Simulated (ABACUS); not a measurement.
# Single-point calculation at one volume of an equation of state, with input and output: Ni (part 1 of 2)

The run: single-point calculation at one volume of an equation of state of Ni (Fm-3m, 1 atom in the cell). Method and program: Kohn-Sham DFT of a periodic cell, HCTH407, PseudoDojo NC SR 0.5 PBE stringent, spin-polarised (ABACUS 3.10.1).

The structure derives from a Materials Project entry. It belongs to a series of runs on one base structure; here: volume scaled by 1.02.

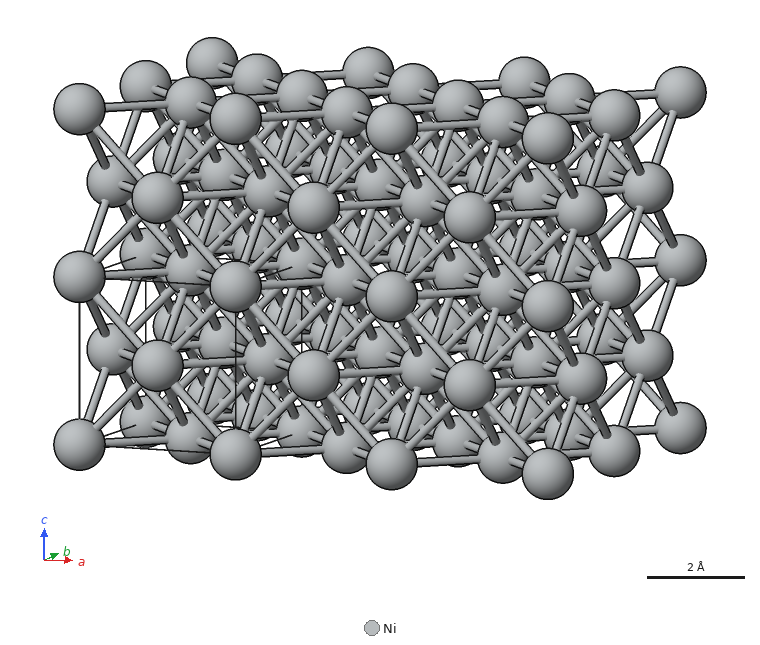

The structure (ball-and-stick view of the cell 4 times as large as that of the calculation, set on its symmetry axes, repeated 3 × 2 × 2, seen slightly off an axis). Near neighbours in the crystal (not all of them lie inside the picture): Ni has 12 Ni at 2.47 Å.

## The input
```python
"""ABACUS run from a structure file: ASE reads it, the script writes STRU, KPT and INPUT."""
import re
import subprocess
import spglib
from ase import Atoms
from ase.io import read
from ase.units import Bohr

atoms = read("Ni.cif")
cell, frac, numbers = spglib.standardize_cell((atoms.cell[:], atoms.get_scaled_positions(), atoms.numbers), to_primitive=True, symprec=1e-4)
atoms = Atoms(numbers=numbers, cell=cell, scaled_positions=frac, pbc=True)  # the primitive cell
atoms = atoms[(-atoms.numbers).argsort(kind="stable")]  # ABACUS lists atoms element by element
pseudo = {'Ni': 'Ni.upf'}
orbital = {}
magmoms = [1.0]
kmesh = [10, 10, 10]
params = {
    'suffix': 'Ni',
    'calculation': 'scf',
    'basis_type': 'pw',
    'pseudo_dir': './',
    'symmetry': 1,
    'dft_functional': 'GGA_XC_HCTH_407',
    'ecutwfc': 105,
    'pseudo_rcut': 10,
    'nspin': 2,
    'nbands': 14,
    'ks_solver': 'dav',
    'smearing_method': 'fd',
    'smearing_sigma': 0.00367493,
    'scf_thr': 1e-08,
    'scf_nmax': 100,
    'mixing_type': 'broyden',
    'mixing_beta': 0.4,
    'cal_force': 1,
    'cal_stress': 1,
    'kpar': 4,
}

symbols = atoms.get_chemical_symbols()
elements = list(dict.fromkeys(symbols))
lines = ["ATOMIC_SPECIES"] + [f"{e} {atoms.get_masses()[symbols.index(e)]:.4f} {pseudo[e]}" for e in elements]
if orbital:
    lines += ["", "NUMERICAL_ORBITAL"] + [orbital[e] for e in elements]
lines += ["", "LATTICE_CONSTANT", f"{1 / Bohr:.10f}", "", "LATTICE_VECTORS"]
lines += [" ".join(f"{x:.10f}" for x in v) for v in atoms.cell]
lines += ["", "ATOMIC_POSITIONS", "Direct"]
for e in elements:
    lines += ["", e, "0.0", str(symbols.count(e))]
    for i, p in enumerate(atoms.get_scaled_positions(wrap=False)):
        if symbols[i] == e:
            mag = "" if magmoms is None else " mag " + " ".join(str(x) for x in (magmoms[i] if isinstance(magmoms[i], list) else [magmoms[i]]))
            lines.append(" ".join(f"{x:.10f}" for x in p) + " 1 1 1" + mag)
open("STRU", "w").write("\n".join(lines) + "\n")
open("KPT", "w").write("K_POINTS\n0\nGamma\n%d %d %d 0 0 0\n" % tuple(kmesh))
open("INPUT", "w").write("INPUT_PARAMETERS\n" + "".join(f"{k:<20s}{v}\n" for k, v in params.items()))

done = subprocess.run(['mpirun', '-np', '4', 'abacus'])
if done.returncode:
    raise SystemExit(done.returncode)
log = open("OUT.Ni/running_scf.log").read()
print("final energy (eV):", re.findall(r"FINAL_ETOT_IS (\S+)", log))
```

## File Ni.cif
```
data_Ni
_cell_length_a 3.49816075
_cell_length_b 3.49816075
_cell_length_c 3.49816075
_cell_angle_alpha 90.00000000
_cell_angle_beta 90.00000000
_cell_angle_gamma 90.00000000
_space_group_name_H-M_alt 'Fm-3m'
_space_group_name_Hall '-F 4 2 3'
_space_group_IT_number 225
loop_
_space_group_symop_operation_xyz
'x,y,z'
'-x,-y,-z'
'-y,x,z'
'y,-x,-z'
'-x,-y,z'
'x,y,-z'
'y,-x,z'
'-y,x,-z'
'x,-y,-z'
'-x,y,z'
'-y,-x,-z'
'y,x,z'
'-x,y,-z'
'x,-y,z'
'y,x,-z'
'-y,-x,z'
'z,x,y'
'-z,-x,-y'
'z,-y,x'
'-z,y,-x'
'z,-x,-y'
'-z,x,y'
'z,y,-x'
'-z,-y,x'
'-z,x,-y'
'z,-x,y'
'-z,-y,-x'
'z,y,x'
'-z,-x,y'
'z,x,-y'
'-z,y,x'
'z,-y,-x'
'y,z,x'
'-y,-z,-x'
'x,z,-y'
'-x,-z,y'
'-y,z,-x'
'y,-z,x'
'-x,z,y'
'x,-z,-y'
'-y,-z,x'
'y,z,-x'
'-x,-z,-y'
'x,z,y'
'y,-z,-x'
'-y,z,x'
'x,-z,y'
'-x,z,-y'
'x,y+1/2,z+1/2'
'-x,-y+1/2,-z+1/2'
'-y,x+1/2,z+1/2'
'y,-x+1/2,-z+1/2'
'-x,-y+1/2,z+1/2'
'x,y+1/2,-z+1/2'
'y,-x+1/2,z+1/2'
'-y,x+1/2,-z+1/2'
'x,-y+1/2,-z+1/2'
'-x,y+1/2,z+1/2'
'-y,-x+1/2,-z+1/2'
'y,x+1/2,z+1/2'
'-x,y+1/2,-z+1/2'
'x,-y+1/2,z+1/2'
'y,x+1/2,-z+1/2'
'-y,-x+1/2,z+1/2'
'z,x+1/2,y+1/2'
'-z,-x+1/2,-y+1/2'
'z,-y+1/2,x+1/2'
'-z,y+1/2,-x+1/2'
'z,-x+1/2,-y+1/2'
'-z,x+1/2,y+1/2'
'z,y+1/2,-x+1/2'
'-z,-y+1/2,x+1/2'
'-z,x+1/2,-y+1/2'
'z,-x+1/2,y+1/2'
'-z,-y+1/2,-x+1/2'
'z,y+1/2,x+1/2'
'-z,-x+1/2,y+1/2'
'z,x+1/2,-y+1/2'
'-z,y+1/2,x+1/2'
'z,-y+1/2,-x+1/2'
'y,z+1/2,x+1/2'
'-y,-z+1/2,-x+1/2'
'x,z+1/2,-y+1/2'
'-x,-z+1/2,y+1/2'
'-y,z+1/2,-x+1/2'
'y,-z+1/2,x+1/2'
'-x,z+1/2,y+1/2'
'x,-z+1/2,-y+1/2'
'-y,-z+1/2,x+1/2'
'y,z+1/2,-x+1/2'
'-x,-z+1/2,-y+1/2'
'x,z+1/2,y+1/2'
'y,-z+1/2,-x+1/2'
'-y,z+1/2,x+1/2'
'x,-z+1/2,y+1/2'
'-x,z+1/2,-y+1/2'
'x+1/2,y,z+1/2'
'-x+1/2,-y,-z+1/2'
'-y+1/2,x,z+1/2'
'y+1/2,-x,-z+1/2'
'-x+1/2,-y,z+1/2'
'x+1/2,y,-z+1/2'
'y+1/2,-x,z+1/2'
'-y+1/2,x,-z+1/2'
'x+1/2,-y,-z+1/2'
'-x+1/2,y,z+1/2'
'-y+1/2,-x,-z+1/2'
'y+1/2,x,z+1/2'
'-x+1/2,y,-z+1/2'
'x+1/2,-y,z+1/2'
'y+1/2,x,-z+1/2'
'-y+1/2,-x,z+1/2'
'z+1/2,x,y+1/2'
'-z+1/2,-x,-y+1/2'
'z+1/2,-y,x+1/2'
'-z+1/2,y,-x+1/2'
'z+1/2,-x,-y+1/2'
'-z+1/2,x,y+1/2'
'z+1/2,y,-x+1/2'
'-z+1/2,-y,x+1/2'
'-z+1/2,x,-y+1/2'
'z+1/2,-x,y+1/2'
'-z+1/2,-y,-x+1/2'
'z+1/2,y,x+1/2'
'-z+1/2,-x,y+1/2'
'z+1/2,x,-y+1/2'
'-z+1/2,y,x+1/2'
'z+1/2,-y,-x+1/2'
'y+1/2,z,x+1/2'
'-y+1/2,-z,-x+1/2'
'x+1/2,z,-y+1/2'
'-x+1/2,-z,y+1/2'
'-y+1/2,z,-x+1/2'
'y+1/2,-z,x+1/2'
'-x+1/2,z,y+1/2'
'x+1/2,-z,-y+1/2'
'-y+1/2,-z,x+1/2'
'y+1/2,z,-x+1/2'
'-x+1/2,-z,-y+1/2'
'x+1/2,z,y+1/2'
'y+1/2,-z,-x+1/2'
'-y+1/2,z,x+1/2'
'x+1/2,-z,y+1/2'
'-x+1/2,z,-y+1/2'
'x+1/2,y+1/2,z'
'-x+1/2,-y+1/2,-z'
'-y+1/2,x+1/2,z'
'y+1/2,-x+1/2,-z'
'-x+1/2,-y+1/2,z'
'x+1/2,y+1/2,-z'
'y+1/2,-x+1/2,z'
'-y+1/2,x+1/2,-z'
'x+1/2,-y+1/2,-z'
'-x+1/2,y+1/2,z'
'-y+1/2,-x+1/2,-z'
'y+1/2,x+1/2,z'
'-x+1/2,y+1/2,-z'
'x+1/2,-y+1/2,z'
'y+1/2,x+1/2,-z'
'-y+1/2,-x+1/2,z'
'z+1/2,x+1/2,y'
'-z+1/2,-x+1/2,-y'
'z+1/2,-y+1/2,x'
'-z+1/2,y+1/2,-x'
'z+1/2,-x+1/2,-y'
'-z+1/2,x+1/2,y'
'z+1/2,y+1/2,-x'
'-z+1/2,-y+1/2,x'
'-z+1/2,x+1/2,-y'
'z+1/2,-x+1/2,y'
'-z+1/2,-y+1/2,-x'
'z+1/2,y+1/2,x'
'-z+1/2,-x+1/2,y'
'z+1/2,x+1/2,-y'
'-z+1/2,y+1/2,x'
'z+1/2,-y+1/2,-x'
'y+1/2,z+1/2,x'
'-y+1/2,-z+1/2,-x'
'x+1/2,z+1/2,-y'
'-x+1/2,-z+1/2,y'
'-y+1/2,z+1/2,-x'
'y+1/2,-z+1/2,x'
'-x+1/2,z+1/2,y'
'x+1/2,-z+1/2,-y'
'-y+1/2,-z+1/2,x'
'y+1/2,z+1/2,-x'
'-x+1/2,-z+1/2,-y'
'x+1/2,z+1/2,y'
'y+1/2,-z+1/2,-x'
'-y+1/2,z+1/2,x'
'x+1/2,-z+1/2,y'
'-x+1/2,z+1/2,-y'
loop_
_atom_site_label
_atom_site_type_symbol
_atom_site_symmetry_multiplicity
_atom_site_Wyckoff_symbol
_atom_site_fract_x
_atom_site_fract_y
_atom_site_fract_z
_atom_site_occupancy
Ni1 Ni 4 a 0.0000000000 0.0000000000 0.0000000000 1
```

## File INPUT
```
INPUT_PARAMETERS
suffix              Ni
calculation         scf
basis_type          pw
pseudo_dir          ./
symmetry            1
dft_functional      GGA_XC_HCTH_407
ecutwfc             105
pseudo_rcut         10
nspin               2
nbands              14
ks_solver           dav
smearing_method     fd
smearing_sigma      0.00367493
scf_thr             1e-08
scf_nmax            100
mixing_type         broyden
mixing_beta         0.4
cal_force           1
cal_stress          1
kpar                4
```

## File STRU
```
ATOMIC_SPECIES
Ni 58.6934 Ni.upf

LATTICE_CONSTANT
1.8897261258

LATTICE_VECTORS
0.0000000000 1.7490803750 1.7490803750
1.7490803750 0.0000000000 1.7490803750
1.7490803750 1.7490803750 0.0000000000

ATOMIC_POSITIONS
Direct

Ni
0.0
1
0.0000000000 0.0000000000 -0.0000000000 1 1 1 mag 1.0
```

## File KPT
```
K_POINTS
0
Gamma
10 10 10 0 0 0
```

Hardware: 4 threads of AMD EPYC (Zen 3), 16 GiB of memory available, shared host.

Launch command:
```bash
OMP_NUM_THREADS=1 python run_abacus.py > log
```

## The program's output
```
ABACUS v3.10.1

               Atomic-orbital Based Ab-initio Computation at UStc

 ------------------------------------------------------------------------------------

 READING GENERAL INFORMATION
                           global_out_dir = OUT.Ni/
                           global_in_card = INPUT
                               pseudo_dir = ./
                              orbital_dir =
                                    DSIZE = 4
                                    GSIZE = 1

 READING UNITCELL INFORMATION
                                    ntype = 1
                  lattice constant (Bohr) = 1.88973
              lattice constant (Angstrom) = 1

 READING ATOM TYPE 1
                               atom label = Ni
                      L=0, number of zeta = 1
                      L=1, number of zeta = 1
                      L=2, number of zeta = 1
             number of atom for this type = 1
               magnetization of element 1 = 1

                        TOTAL ATOM NUMBER = 1
DIRECT COORDINATES
    atom                   x                   y                   z     mag                  vx                  vy                  vz
taud_Ni1            0.0000000000        0.0000000000        0.0000000000  1.0000        0.0000000000        0.0000000000        0.0000000000

                          Volume (Bohr^3) = 72.2197
                             Volume (A^3) = 10.7018

 Lattice vectors: (Cartesian coordinate: in unit of a_0)
                   +0            +1.74908            +1.74908
             +1.74908                  +0            +1.74908
             +1.74908            +1.74908                  +0
 Reciprocal vectors: (Cartesian coordinate: in unit of 2 pi/a_0)
            -0.285865           +0.285865           +0.285865
            +0.285865           -0.285865           +0.285865
            +0.285865           +0.285865           -0.285865
 The esolver type has been set to : ksdft_pw

                PAO radial cut off (Bohr) = 10

 Read in pseudopotential file is Ni.upf
                     pseudopotential type = NC
          exchange-correlation functional = PBE
                 nonlocal core correction = 1
                        valence electrons = 18
                                     lmax = 2
                           number of zeta = 4
                     number of projectors = 6
                           L of projector = 0
                           L of projector = 0
                           L of projector = 1
                           L of projector = 1
                           L of projector = 2
                           L of projector = 2
 XC functional updated to : GGA_XC_HCTH_407
          exchange-correlation functional = GGA_XC_HCTH_407
     initial pseudo atomic orbital number = 10
 The readin total magnetization is 1

 SETUP THE ELECTRONS NUMBER
            electron number of element Ni = 18
      total electron number of element Ni = 18
            AUTOSET number of electrons:  = 18
                           occupied bands = 9
                                   NBANDS = 14
                                   NLOCAL = 9

%%%%%%%%%%%%%%%%%%%%%%%%%%%%%%%%%%%%%%%%%%%%%%%%%%%%%%%%%%%%%%%%%%%%%%%%%%%%%%%%%%%%%%%%%%%%%%%%%%%%%%%%%%
 Warning: the number of valence electrons in pseudopotential > 10 for Ni: [Ar] 3d8 4s2
 Pseudopotentials with additional electrons can yield (more) accurate outcomes, but may be less efficient.
 If you're confident that your chosen pseudopotential is appropriate, you can safely ignore this warning.
%%%%%%%%%%%%%%%%%%%%%%%%%%%%%%%%%%%%%%%%%%%%%%%%%%%%%%%%%%%%%%%%%%%%%%%%%%%%%%%%%%%%%%%%%%%%%%%%%%%%%%%%%%

 SETUP THE PLANE WAVE BASIS
 energy cutoff for charge/potential (unit:Ry) = 420
            fft grid for charge/potential = [ 32, 32, 32 ]
                        fft grid division = [ 1, 1, 1 ]
        big fft grid for charge/potential = [ 32, 32, 32 ]
                                     nbxx = 32768
                                     nrxx = 32768

 SETUP PLANE WAVES FOR CHARGE/POTENTIAL
                    number of plane waves = 10489
                         number of sticks = 637

 PARALLEL PW FOR CHARGE/POTENTIAL
     PROC   COLUMNS(POT)             PW
        1            637          10489
 --------------- sum -------------------
        1            637          10489
                            number of |g| = 157
                                  max |g| = 37.9174
                                  min |g| = 0

----------- Double Check Mixing Parameters Begin ------------
mixing_type: broyden
mixing_beta: 0.4
mixing_gg0: 1
mixing_gg0_min: 0.1
mixing_beta_mag: 1.6
mixing_gg0_mag: 0
mixing_ndim: 8
----------- Double Check Mixing Parameters End ------------

 LATTICE VECTORS: (CARTESIAN COORDINATE: IN UNIT OF A0)
                   +0            +1.74908            +1.74908
             +1.74908                  +0            +1.74908
             +1.74908            +1.74908                  +0
                       right hand lattice = 1
                                   NORM_A = 2.47357
                                   NORM_B = 2.47357
                                   NORM_C = 2.47357
                           ALPHA (DEGREE) = 60
                           BETA  (DEGREE) = 60
                           GAMMA (DEGREE) = 60

 The lattice vectors have been changed (STRU_SIMPLE.cif)

(for optimal symmetric configuration:)
                             BRAVAIS TYPE = 3
                     BRAVAIS LATTICE NAME = 03. Cubic F (face-centered)
                                    ibrav = 3
                                    IBRAV = 3
                                  BRAVAIS = FACE CENTERED CUBIC
                       LATTICE CONSTANT A = 3.49816
Original cell was already a primitive cell.
                        ROTATION MATRICES = 48
              PURE POINT GROUP OPERATIONS = 48
                   SPACE GROUP OPERATIONS = 48
                              POINT GROUP = O_h
               POINT GROUP IN SPACE GROUP = O_h

 SETUP K-POINTS
                                    nspin = 2
                   Input type of k points = Monkhorst-Pack(Gamma)
                                   nkstot = 1000
                       right hand lattice = 1
(for reciprocal lattice: )
                             BRAVAIS TYPE = 2
                     BRAVAIS LATTICE NAME = 02. Cubic I (body-centered)
                                    ibrav = 2
                       right hand lattice = 1
(for k-lattice: )
                             BRAVAIS TYPE = 2
                     BRAVAIS LATTICE NAME = 02. Cubic I (body-centered)
                                    ibrav = 2
                       right hand lattice = 1
                        ROTATION MATRICES = 48
                               nkstot_ibz = 47
K-POINTS REDUCTION ACCORDING TO SYMMETRY
     IBZ    DIRECT_X    DIRECT_Y    DIRECT_Z  WEIGHT  ibz2bz
       1  0.00000000  0.00000000  0.00000000  0.0010       0
       2  0.10000000  0.10000000  0.10000000  0.0080       1
       3  0.20000000  0.20000000  0.20000000  0.0080       2
       4  0.30000000  0.30000000  0.30000000  0.0080       3
       5  0.40000000  0.40000000  0.40000000  0.0080       4
       6  0.50000000  0.50000000  0.50000000  0.0040       5
       7  0.10000000  0.10000000  0.00000000  0.0060      11
       8  0.20000000  0.20000000  0.10000000  0.0240      12
       9  0.30000000  0.30000000  0.20000000  0.0240      13
      10  0.40000000  0.40000000  0.30000000  0.0240      14
      11  0.50000000  0.50000000  0.40000000  0.0240      15
      12  0.50000000  0.40000000  0.40000000  0.0240      16
      13  0.40000000  0.30000000  0.30000000  0.0240      17
      14  0.30000000  0.20000000  0.20000000  0.0240      18
      15  0.10000000  0.10000000  0.20000000  0.0120      19
      16  0.20000000  0.20000000  0.00000000  0.0060      22
      17  0.30000000  0.30000000  0.10000000  0.0240      23
      18  0.40000000  0.40000000  0.20000000  0.0240      24
      19  0.50000000  0.50000000  0.30000000  0.0240      25
      20 -0.40000000  0.40000000  0.40000000  0.0240      26
      21  0.50000000  0.30000000  0.30000000  0.0240      27
      22  0.40000000  0.20000000  0.20000000  0.0120      28
      23  0.30000000  0.30000000  0.00000000  0.0060      33
      24  0.40000000  0.40000000  0.10000000  0.0240      34
      25  0.50000000  0.50000000  0.20000000  0.0240      35
      26 -0.30000000  0.40000000  0.40000000  0.0240      36
      27 -0.40000000  0.30000000  0.30000000  0.0120      37
      28  0.40000000  0.40000000  0.00000000  0.0060      44
      29  0.50000000  0.50000000  0.10000000  0.0240      45
      30 -0.20000000  0.40000000  0.40000000  0.0120      46
[... 17 further k points ...]

                               nkstot now = 47
[... K-POINTS DIRECT COORDINATES: 47 rows ...]

           k-point number in this process = 12
       minimum distributed K point number = 11
[... stars of the k points ...]
                             nks(nspin=2) = 24
                          nkstot(nspin=2) = 94

[... K-POINTS CARTESIAN COORDINATES: 24 rows ...]

[... K-POINTS DIRECT COORDINATES: 24 rows ...]
```
